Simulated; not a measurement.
# K: Eliashberg function

K in the cubic space group Im3̄m, with a = 5.286 Å. Computed with PBE: phonons by linear response on 4 × 4 × 4 wavevectors and couplings interpolated to a 16 × 16 × 16 mesh, at the computed lattice constants.

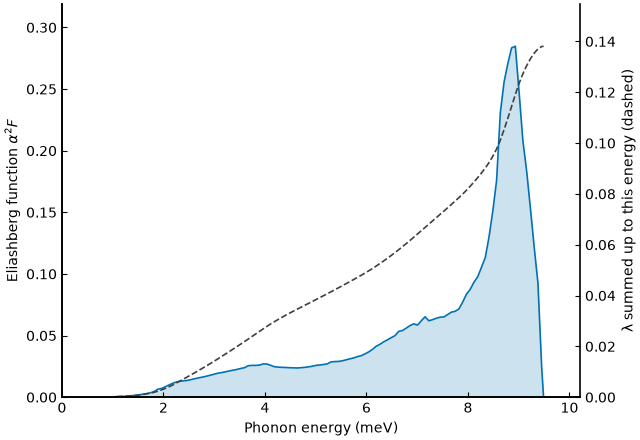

α²F counts the phonons at each energy, weighted by how strongly they scatter electrons at the Fermi level; λ is twice the integral of α²F(ω)/ω. The dashed line ends at λ = 0.14. Phonons under 7.3 meV supply half of it. The logarithmic mean of the phonon energies, weighted by the coupling, is 6.0 meV. Halving the mesh of the coupling within this run changes λ by 3 %, so it is settled no better than that.

Run time: 4 min on 4 threads of Arm Neoverse V2, shared host (DFPT phonons and electron-phonon coupling, PBE, K, 1 atom, k-mesh 12×12×12, cutoff 420 eV, q-mesh 4×4×4, dense mesh 16×16×16).
